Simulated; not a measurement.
# TaC (Fm-3m) under biaxial strain in the (001) plane

Aim: how do the optical modes of TaC (Fm-3m) shift and split under this strain?

Calculated with an electronic-structure code; DFT PBEsol, scalar-relativistic, plane waves, PAW; PAW set soft_1.

The database entry behind the starting cell differs from later determinations by our own check (0.1 to 0.3 % short, probably kX units), so it need not match the best structure at ambient conditions.

### 1. Starting point

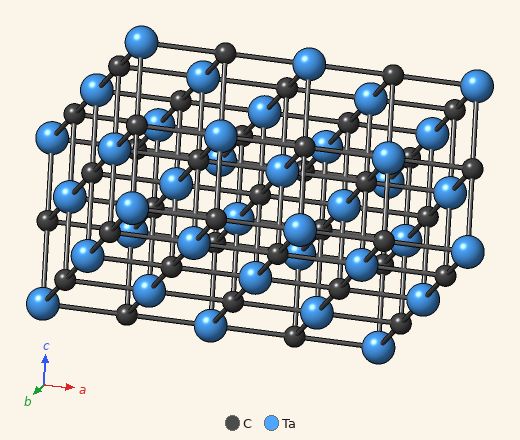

Start, viewed from a free direction; carbon dark grey, tantalum blue. 2×2×1 cells are drawn. This picture shows the conventional cell, with its axes. Some periodic images of atoms are drawn too.

Structure file:

```cif
data_structure
_symmetry_space_group_name_H-M 'P 1'
_symmetry_Int_Tables_number 1
_cell_length_a 3.1438
_cell_length_b 3.1438
_cell_length_c 3.1438
_cell_angle_alpha 60.000
_cell_angle_beta 60.000
_cell_angle_gamma 60.000
_cell_volume 21.97
loop_
_atom_site_label
_atom_site_type_symbol
_atom_site_fract_x
_atom_site_fract_y
_atom_site_fract_z
_atom_site_occupancy
C1 C 0.50000 0.50000 0.50000 1
Ta2 Ta 0.00000 0.00000 0.00000 1
```

### 2. Relaxation

Harmonic phonons are second derivatives at a point where the forces vanish, and they are wanted at zero stress, so atoms and cell are relaxed first.

Input file input.yaml:

```yaml
crystal:
  lattice:
    - [0.0, 2.223, 2.223]
    - [2.223, 0.0, 2.223]
    - [2.223, 2.223, 0.0]
  atoms:
    - { symbol: C, position: [0.5, 0.5, 0.5] }
    - { symbol: Ta, position: [0.0, 0.0, 0.0] }
kpoints:
  mp_grid: { grid: [16, 16, 16] }
hamiltonian:
  xc: pbesol
  pseudopotentials: { kind: paw, paw: { folder: soft_1 }, xc_functional: pbe }
scf:
  occupations: { method: gaussian, width: 0.1 }
output:
  forces: true
  stress: true
  eigenvalues: true
relax:
  adjacent_minimum: "off"
  f_tol: 0.005
  max_steps: 80
  cell: { stress_tol: 0.05 }
```

Launch:

```
$ dft run input.yaml --threads 4 --pin off --max-ram 10240MiB --backend cpu --events-out ev --progress --plain --runs-dir out
```

Numbers of over 12 decimals in the logs are rounded to 6 here.

Log:

```text
Engine: dft, aarch64-unknown-linux-gnu
Pseudopotentials: kind: paw
Pseudopotential: C, paw, valence charge 4, recommended cutoff 420 eV (normal), soft_1/C.paw
Pseudopotential: Ta, paw, valence charge 13, recommended cutoff 420 eV (normal), soft_1/Ta.paw
Functional definition: PBEsol
  exchange = pbesol_x
  correlation = pbesol_c
Crystal: 2 atoms, lattice volume = 21.971 Å³
Basis set: ecut = 420 eV, 411 PW (Γ), exchange–correlation on 48×48×48 points (8 copies of the dense FFT grid, shifted against one another)
Bands: 13, of which v1, the nominal top of the filled ones, is band 9 counted from 1 (8 counted from 0)
Symmetry: 48 space group operations
Space group: Fm-3m (ITA 225), of the structure as read, at distance tolerance 2.8e-5 Å
k-points: 145 of 4096
Non-local potential: C, projectors of the file, l = 0: 2, l = 1: 2, l = 2: 1
Non-local potential: Ta, projectors of the file, l = 0: 3, l = 1: 2, l = 2: 2, l = 3: 1
PAW form: soft (Blöchl's): semilocal exchange-correlation on the pseudo side does not see the compensation charge
PAW frozen core: C, regenerated for the run's functional, and the local potential with it (the file was generated under x = pbe(κ = 0.804, μ = 0.219515), c = pbe(β = 0.066725))
PAW frozen core: Ta, regenerated for the run's functional, and the local potential with it (the file was generated under x = pbe(κ = 0.804, μ = 0.219515), c = pbe(β = 0.066725))
PAW one-centre angular grid: C, 110 points (default); XC on 64 Gauss nodes
PAW one-centre angular grid: Ta, 590 points (default); XC on 64 Gauss nodes
Initial density: superposition of atomic densities (chi_scale 0.1, normalization cell, long waves kept (reshape's long-wave potential 0.00 eV rms))
Initial wavefunctions: pseudopotential atomic-orbital guess
Functional: x = pbesol(κ = 0.804, μ = 0.123457), c = pbesol(β = 0.046)
SCF iter   1: F=—  HF=-10056.303266 eV  |F-HF|=—  |Δ(HF+E_count)|=         —  Δρ=1.03e-1  dr2=3.28e0  ethr=3.10e-3  ⟨swp⟩=5.0  Hψ=8966  notcnv=0
preconditioner: auto → none  [metal: Δε(μ)=0.030 eV  Ē_g=11.084 eV  σ=0.100 eV  W_gap=0.17  n_scr=8 (ndim 8)  ℏωp=23.8 eV  f_vac=0.000  D(μ)=0.80/eV (n_scr^D=8)  sad-step TF]
SCF iter   2: F=—  HF=-10055.886629 eV  |F-HF|=—  |Δ(HF+E_count)|=   4.17e-1  Δρ=7.19e-2  dr2=1.62e0  ethr=3.10e-3  ⟨swp⟩=1.9  Hψ=3378  notcnv=0  defer=49
SCF iter   3: F=—  HF=-10055.465960 eV  |F-HF|=—  |Δ(HF+E_count)|=   4.21e-1  Δρ=7.43e-3  dr2=1.41e-2  ethr=3.10e-3  ⟨swp⟩=2.1  Hψ=3092  notcnv=0  defer=49
SCF iter   4: F=—  HF=-10055.463769 eV  |F-HF|=—  |Δ(HF+E_count)|=   2.19e-3  Δρ=6.74e-4  dr2=3.10e-5  ethr=8.30e-5  ⟨swp⟩=1.1  Hψ=3035  notcnv=0  defer=51
SCF iter   5: F=—  HF=-10055.463854 eV  |F-HF|=—  |Δ(HF+E_count)|=   8.57e-5  Δρ=1.28e-4  dr2=2.35e-6  ethr=1.82e-7  ⟨swp⟩=2.0  Hψ=2968  notcnv=0  defer=51
SCF iter   6: F=—  HF=-10055.463853 eV  |F-HF|=—  |Δ(HF+E_count)|=   8.65e-7  Δρ=5.28e-5  dr2=4.52e-7  ethr=1.38e-8  ⟨swp⟩=2.0  Hψ=3079  notcnv=0  defer=51
SCF iter   7: F=-10055.463853 eV  HF=-10055.463853 eV  |F-HF|=3.72e-8  |Δ(HF+E_count)|=   1.90e-7  Δρ=1.69e-5  dr2=4.86e-8  ethr=5.88e-10  ⟨swp⟩=6.2  Hψ=7972  notcnv=0
SCF 1 converged in 7 iterations: F = -10055.463853 eV  dr2 = 4.86e-8
  greatest PAW one-centre occupation: 0.999 electrons in one spin orbital (limit 2), on the Ta atom at site 1 (counted from 0), in its partial waves of l = 0
relax step   1: F+E_penalty+E_count = -10055.46385325 eV  Δ(F+E_penalty+E_count) = +0.000e0 eV  max|allowed force component| = 4.865e-30 eV/Å  Δτ_max = 0.0000 Å  P = -1.475 GPa  Ω = 21.971 Å³  (7 SCF iters, dr2 threshold 1.00e-7 eV, accepted)
Crystal: 2 atoms, lattice volume = 21.822 Å³
Initial density: handed on by an earlier stage of this run
Initial wavefunctions: those handed on with the density
iter 1 solved again at ethr=2.72e-6 eV; its pass at ethr=3.10e-3 eV (dr2=4.63e-4 eV) is discarded
SCF iter   1: F=—  HF=-10055.464436 eV  |F-HF|=—  |Δ(HF+E_count)|=         —  Δρ=1.30e-3  dr2=4.50e-4  ethr=2.72e-6  ⟨swp⟩=1.0  Hψ=10150  notcnv=0
preconditioner: auto → none  [metal: Δε(μ)=0.055 eV  Ē_g=10.438 eV  σ=0.100 eV  W_gap=0.30  n_scr=8 (ndim 8)  ℏωp=23.8 eV  f_vac=0.000  D(μ)=0.31/eV (n_scr^D=0)]
SCF iter   2: F=—  HF=-10055.464329 eV  |F-HF|=—  |Δ(HF+E_count)|=   1.07e-4  Δρ=4.30e-4  dr2=5.31e-5  ethr=2.65e-6  ⟨swp⟩=1.9  Hψ=2193  notcnv=0
SCF iter   3: F=—  HF=-10055.464316 eV  |F-HF|=—  |Δ(HF+E_count)|=   1.28e-5  Δρ=5.52e-5  dr2=5.09e-7  ethr=3.12e-7  ⟨swp⟩=2.0  Hψ=2266  notcnv=0
iter 4 did not close the SCF: its close was put off for the readings that it lacked (scf_convergence_deferred on its scf_iter line)
SCF iter   4: F=-10055.464316 eV  HF=-10055.464316 eV  |F-HF|=1.40e-9  |Δ(HF+E_count)|=   9.01e-8  Δρ=7.43e-6  dr2=6.95e-9  ethr=2.99e-9  ⟨swp⟩=2.1  Hψ=2392  notcnv=0
iter 5 did not close the SCF: its close was put off for the readings that it lacked (scf_convergence_deferred on its scf_iter line)
SCF iter   5: F=-10055.464316 eV  HF=-10055.464316 eV  |F-HF|=3.64e-12  |Δ(HF+E_count)|=  6.55e-10  Δρ=6.68e-7  dr2=3.53e-11  ethr=4.09e-11  ⟨swp⟩=2.4  Hψ=2868  notcnv=0
SCF iter   6: F=-10055.464316 eV  HF=-10055.464316 eV  |F-HF|=5.46e-12  |Δ(HF+E_count)|=  1.27e-11  Δρ=7.43e-8  dr2=1.53e-12  ethr=1.00e-12  ⟨swp⟩=1.0  Hψ=4521  notcnv=0
SCF 2 converged in 6 iterations: F = -10055.464316 eV  dr2 = 1.53e-12
relax step   2: F+E_penalty+E_count = -10055.46431570 eV  Δ(F+E_penalty+E_count) = -4.624e-4 eV  max|allowed force component| = 2.156e-29 eV/Å  Δτ_max = 0.0000 Å  P = +0.868 GPa  Ω = 21.822 Å³  energy of the carried Pulay correction = +1.751e-4 eV  (6 SCF iters, dr2 threshold 2.00e-7 eV, accepted)
Crystal: 2 atoms, lattice volume = 21.877 Å³
iter 1 solved again at ethr=3.71e-7 eV; its pass at ethr=3.10e-3 eV (dr2=6.31e-5 eV) is discarded
SCF iter   1: F=—  HF=-10055.464415 eV  |F-HF|=—  |Δ(HF+E_count)|=         —  Δρ=4.78e-4  dr2=6.14e-5  ethr=3.71e-7  ⟨swp⟩=1.0  Hψ=10140  notcnv=0
preconditioner: auto → none  [metal: Δε(μ)=0.055 eV  Ē_g=10.408 eV  σ=0.100 eV  W_gap=0.30  n_scr=8 (ndim 8)  ℏωp=23.8 eV  f_vac=0.000  D(μ)=0.32/eV (n_scr^D=0)]
SCF iter   2: F=—  HF=-10055.464400 eV  |F-HF|=—  |Δ(HF+E_count)|=   1.48e-5  Δρ=1.59e-4  dr2=7.27e-6  ethr=3.61e-7  ⟨swp⟩=1.9  Hψ=2189  notcnv=0
iter 3 did not close the SCF: its close was put off for the readings that it lacked (scf_convergence_deferred on its scf_iter line)
SCF iter   3: F=-10055.464398 eV  HF=-10055.464398 eV  |F-HF|=3.29e-8  |Δ(HF+E_count)|=   1.89e-6  Δρ=2.03e-5  dr2=6.91e-8  ethr=4.27e-8  ⟨swp⟩=2.0  Hψ=2271  notcnv=0
iter 4 did not close the SCF: its close was put off for the readings that it lacked (scf_convergence_deferred on its scf_iter line)
SCF iter   4: F=-10055.464398 eV  HF=-10055.464398 eV  |F-HF|=1.84e-10  |Δ(HF+E_count)|=   1.21e-8  Δρ=2.72e-6  dr2=9.27e-10  ethr=4.06e-10  ⟨swp⟩=2.2  Hψ=2421  notcnv=0
iter 5 did not close the SCF: its close was put off for the readings that it lacked (scf_convergence_deferred on its scf_iter line)
SCF iter   5: F=-10055.464398 eV  HF=-10055.464398 eV  |F-HF|=0.00e0  |Δ(HF+E_count)|=  9.82e-11  Δρ=2.39e-7  dr2=4.41e-12  ethr=5.45e-12  ⟨swp⟩=2.4  Hψ=2890  notcnv=0
SCF iter   6: F=-10055.464398 eV  HF=-10055.464398 eV  |F-HF|=3.64e-12  |Δ(HF+E_count)|=  1.82e-12  Δρ=2.50e-8  dr2=1.77e-13  ethr=1.00e-12  ⟨swp⟩=1.0  Hψ=4350  notcnv=0
SCF 3 converged in 6 iterations: F = -10055.464398 eV  dr2 = 1.77e-13
relax step   3: F+E_penalty+E_count = -10055.46439831 eV  Δ(F+E_penalty+E_count) = -8.261e-5 eV  max|allowed force component| = 2.630e-30 eV/Å  Δτ_max = 0.0000 Å  P = -0.005 GPa  Ω = 21.877 Å³  energy of the carried Pulay correction = +1.104e-4 eV  (6 SCF iters, dr2 threshold 2.00e-7 eV, accepted)
Initial wavefunctions: pseudopotential atomic-orbital guess (no wavefunctions were taken with the density)
iter 1 solved again at ethr=4.15e-8 eV; its pass at ethr=3.10e-3 eV (dr2=7.05e-6 eV) is discarded
SCF iter   1: F=—  HF=-10055.464295 eV  |F-HF|=—  |Δ(HF+E_count)|=         —  Δρ=1.24e-5  dr2=5.06e-9  ethr=4.15e-8  ⟨swp⟩=3.0  Hψ=14328  notcnv=0
preconditioner: auto → none  [metal: Δε(μ)=0.055 eV  Ē_g=10.410 eV  σ=0.100 eV  W_gap=0.30  n_scr=8 (ndim 8)  ℏωp=23.8 eV  f_vac=0.000  D(μ)=0.32/eV (n_scr^D=0)]
SCF iter   2: F=—  HF=-10055.464295 eV  |F-HF|=—  |Δ(HF+E_count)|=   2.26e-7  Δρ=6.05e-6  dr2=9.41e-10  ethr=2.98e-11  ⟨swp⟩=2.2  Hψ=3012  notcnv=0
iter 3 did not close the SCF: its close was put off for the readings that it lacked (scf_convergence_deferred on its scf_iter line)
SCF iter   3: F=-10055.464295 eV  HF=-10055.464295 eV  |F-HF|=1.27e-11  |Δ(HF+E_count)|=   1.31e-9  Δρ=6.00e-7  dr2=9.92e-12  ethr=5.54e-12  ⟨swp⟩=2.2  Hψ=3147  notcnv=0
iter 4 did not close the SCF: its close was put off for the readings that it lacked (scf_convergence_deferred on its scf_iter line)
SCF iter   4: F=-10055.464295 eV  HF=-10055.464295 eV  |F-HF|=9.09e-12  |Δ(HF+E_count)|=  1.09e-11  Δρ=4.26e-8  dr2=1.57e-13  ethr=1.00e-12  ⟨swp⟩=1.0  Hψ=1885  notcnv=0
iter 5 did not close the SCF: its close was put off for the readings that it lacked (scf_convergence_deferred on its scf_iter line)
SCF iter   5: F=-10055.464295 eV  HF=-10055.464295 eV  |F-HF|=1.82e-12  |Δ(HF+E_count)|=    0.00e0  Δρ=4.46e-9  dr2=4.26e-15  ethr=1.00e-12  ⟨swp⟩=1.0  Hψ=1885  notcnv=0
iter 6 did not close the SCF: its close was put off for the readings that it lacked (scf_convergence_deferred on its scf_iter line)
SCF iter   6: F=-10055.464295 eV  HF=-10055.464295 eV  |F-HF|=3.64e-12  |Δ(HF+E_count)|=  1.82e-12  Δρ=8.73e-10  dr2=1.32e-16  ethr=1.00e-12  ⟨swp⟩=1.0  Hψ=1885  notcnv=0
SCF iter   7: F=-10055.464295 eV  HF=-10055.464295 eV  |F-HF|=1.82e-12  |Δ(HF+E_count)|=  3.64e-12  Δρ=1.49e-10  dr2=2.87e-18  ethr=1.00e-12  ⟨swp⟩=2.0  Hψ=4794  notcnv=0
SCF 4 converged in 7 iterations: F = -10055.464295 eV  dr2 = 2.87e-18
relax step   4: F+E_penalty+E_count = -10055.46429549 eV  Δ(F+E_penalty+E_count) = +1.028e-4 eV  max|allowed force component| = 3.583e-30 eV/Å  Δτ_max = 0.0000 Å  P = -0.011 GPa  Ω = 21.877 Å³  stress off target by 1.13e-2 GPa  SCF on the basis re-selected at this cell (its energy is not comparable with the rows above)  (7 SCF iters)
basis re-selected at this cell: Δ(F+E_penalty+E_count) = +1.028e-4 eV, ΔP = -0.006 GPa vs the last step (what re-selecting the basis moved, of the pressure what is left beyond the Pulay correction that the steps carried, after the strain that the cell walked since its last selection, with what the two solves' SCF thresholds leave and, on support functions, any second-order correction that the steps lacked; it is no m [...]
SCF converged after 7 iterations
Free energy (F): -10055.464295 eV
Harris-Foulkes:  -10055.464295 eV  (|F-HF|=1.82e-12)
Internal energy: -10055.462720 eV  (E = F + TS)
E sigma→0 (E₀):  -10055.463508 eV
Entropy (-TS):   -0.001576 eV (-0.788 meV/atom)
Fermi energy:    19.951622 eV
--- Per-component energies (eV) ---
  E_band       = -64.278649
  E_kinetic    = 480.740794
  E_local      = -541.347325  (includes V_loc(G=0)·N_el)
  E_nonlocal   = 15.019356
  E_hartree    = 193.706393
  E_xc         = -367.062003
  E_vxc        = -293.306421  (∫ρ·V_xc dr)
  E_paw        = -8277.433900  (= ΣΔE_a)
  E_vpaw       = -112.797959  (= ΣTr[D̂ρ^β])
  E_aug_tail   = 0.000120  (compensation charges beyond the density's cutoff)
  E_ewald      = -1559.320968
  E_core_change = 0.234813  (= ΣΔE_core)
  E_smearing   = -0.001576  (= −TS)
  E_closure    = 0.000000  (closes the sum)
  Σ components = -10055.464295   (vs F -10055.464295, Δ=0.00e0)
--- Forces (eV/Å), atoms counted from 1 ---
  atom   1  C      0.00000000    -0.00000000    -0.00000000
  atom   2  Ta    -0.00000000     0.00000000     0.00000000
  max |Σ_I F_I| component: 5.46e-30 eV/Å
--- Stress (GPa, compression-positive) ---
       -0.011328      -0.000000      -0.000000
       -0.000000      -0.011328      -0.000000
       -0.000000      -0.000000      -0.011328
  P = ⅓ Tr σ = -0.0113 GPa (-0.113 kbar)
--- Band table (eV; the first three rows and the last of 145) ---
  k-point 0: bands = [... 5 lower, 18.6158, 18.6158, 18.6158, 19.5101, 19.5101, 19.5101, 20.6507, 20.6507]
  k-point 1: bands = [... 5 lower, 18.0188, 18.3690, 18.3690, 19.1297, 19.1297, 19.8702, 21.5003, 21.5003]
  k-point 2: bands = [... 5 lower, 16.9850, 17.4988, 17.4988, 19.2950, 19.2950, 20.2880, 22.8624, 22.8624]
  k-point 144: bands = [... 5 lower, 14.6464, 14.9655, 14.9655, 21.6202, 21.6202, 24.1804, 25.0280, 26.5292]
--- Relaxed structure (3 steps of the walk, 3 accepted, 1 SCFs on fresh bases) ---
  F+E_penalty+E_count = -10055.46429549 eV   max|allowed force component| = 3.583e-30 eV/Å   (the final SCF, on the basis selected at the relaxed cell)
  cell:  # Å, volume = 21.8771 Å³
    - [0, 2.219831, 2.219831]
    - [2.219831, 0, 2.219831]
    - [2.219831, 2.219831, 0]
  atoms:
    - { symbol: C, position: [0.5, 0.5, 0.5] }
    - { symbol: Ta, position: [0, 0, 0] }
```

Wall time 3.8 s (4 threads of Arm Neoverse V1, shared host); peak memory 0.35 GiB.

Step by step:

```csv
step,energy less that of the first step (eV),largest force component (eV/Å),pressure (GPa),volume (Å³)
1,0.0000,0.0000,-1.48,21.97
2,-0.0005,0.0000,0.87,21.82
3,-0.0005,0.0000,-0.01,21.88
4*,-0.0004,0.0000,-0.01,21.88
```

Relaxation steps marked * repeat the geometry before them on a plane-wave basis chosen anew for their cell, so energy and pressure can jump there.

Forces are held to the 48 operations that the run works with; a distortion that breaks them can't arise in this run.

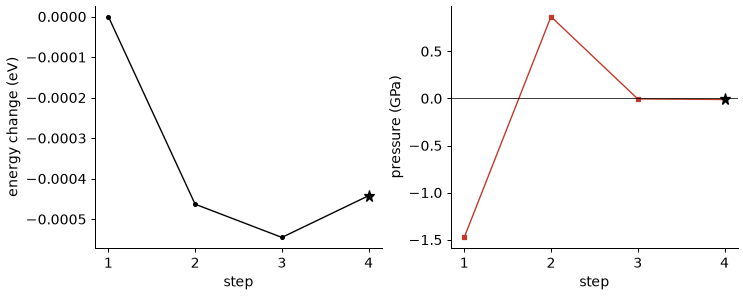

Energy and pressure along the relaxation. Stars mark steps on a basis chosen anew.

```csv
"conventional cell, symmetrised",before,after,change
a (Å),4.446,4.440,-0.1 %
b (Å),4.446,4.440,-0.1 %
c (Å),4.446,4.440,-0.1 %
volume (Å³/atom),10.99,10.94,-0.4 %
```

The relaxed structure:

```cif
data_structure
_symmetry_space_group_name_H-M 'P 1'
_symmetry_Int_Tables_number 1
_cell_length_a 3.1393
_cell_length_b 3.1393
_cell_length_c 3.1393
_cell_angle_alpha 60.000
_cell_angle_beta 60.000
_cell_angle_gamma 60.000
_cell_volume 21.88
loop_
_atom_site_label
_atom_site_type_symbol
_atom_site_fract_x
_atom_site_fract_y
_atom_site_fract_z
_atom_site_occupancy
C1 C 0.50000 0.50000 0.50000 1
Ta2 Ta 0.00000 0.00000 0.00000 1
```

This step gave:

- pressure: -0.01133 GPa
- volume per atom: 10.94 Å³
- gap on the k-mesh: 0 eV

In this step the volume went from 10.99 to 10.94 Å³/atom.

### 3. Tight relaxation

Phonons need small forces and stress, so the relaxation is finished with tight tolerances on 16×16×16 k points.

input.yaml, the sections that differ from step 2:

```yaml
crystal:
  lattice:
    - [0.0, 2.2198309293, 2.2198309293]
    - [2.2198309293, 0.0, 2.2198309293]
    - [2.2198309293, 2.2198309293, 0.0]
  atoms:
    - { symbol: C, position: [0.5, 0.5, 0.5] }
    - { symbol: Ta, position: [0.0, 0.0, 0.0] }
scf:
  occupations: { method: methfessel_paxton, width: 0.2 }
relax:
  adjacent_minimum: "off"
  f_tol: 0.001
  max_steps: 60
  cell: { stress_tol: 0.01 }
# kpoints, hamiltonian, output: as in step 2
```

Log:

```text
[...]
Crystal: 2 atoms, lattice volume = 21.877 Å³
Basis set: ecut = 420 eV, 411 PW (Γ), exchange–correlation on 48×48×48 points (8 copies of the dense FFT grid, shifted against one another)
Bands: 13, of which v1, the nominal top of the filled ones, is band 9 counted from 1 (8 counted from 0)
Symmetry: 48 space group operations
[...]
k-points: 145 of 4096
[...]
k-point 144: bands = [... 5 lower, 14.6482, 14.9674, 14.9674, 21.6224, 21.6224, 24.1827, 25.0306, 26.5321]
--- Relaxed structure (3 steps of the walk, 3 accepted, 1 SCFs on fresh bases) ---
[...]
cell:  # Å, volume = 21.8750 Å³
    - [0, 2.219761, 2.219761]
    - [2.219761, 0, 2.219761]
    - [2.219761, 2.219761, 0]
  atoms:
    - { symbol: C, position: [0.5, 0.5, 0.5] }
    - { symbol: Ta, position: [0, 0, 0] }
[key lines of the parts left out:]
SCF converged after 3 iterations
Free energy (F): -10055.462641 eV
Fermi energy:    19.955783 eV
P = ⅓ Tr σ = 0.0001 GPa (0.001 kbar)
```

Run time: 3.4 s. Hardware: 4 threads; peak memory 0.34 GiB.

Little changed from the start: no atom moved by 0.005 Å and no cell edge by 0.1 %.

Numbers from this step:

```
pressure : 1.04e-4 GPa
```

The forces vanish by symmetry and the pressure is 0.000 GPa, within the tolerances set. The cell now holds 10.94 Å³/atom.

(Continued in part 2 of 2.)

[Logs are printed without paths, hosts, clocks, repeated set-up lines and the standing remarks that a program may print on its own settings, such as how far it seeks lower states.]

[Hosts, paths, dates, database ids (printed as entryN), source tags and the programs' standing remarks are cut or masked in the printed files.]
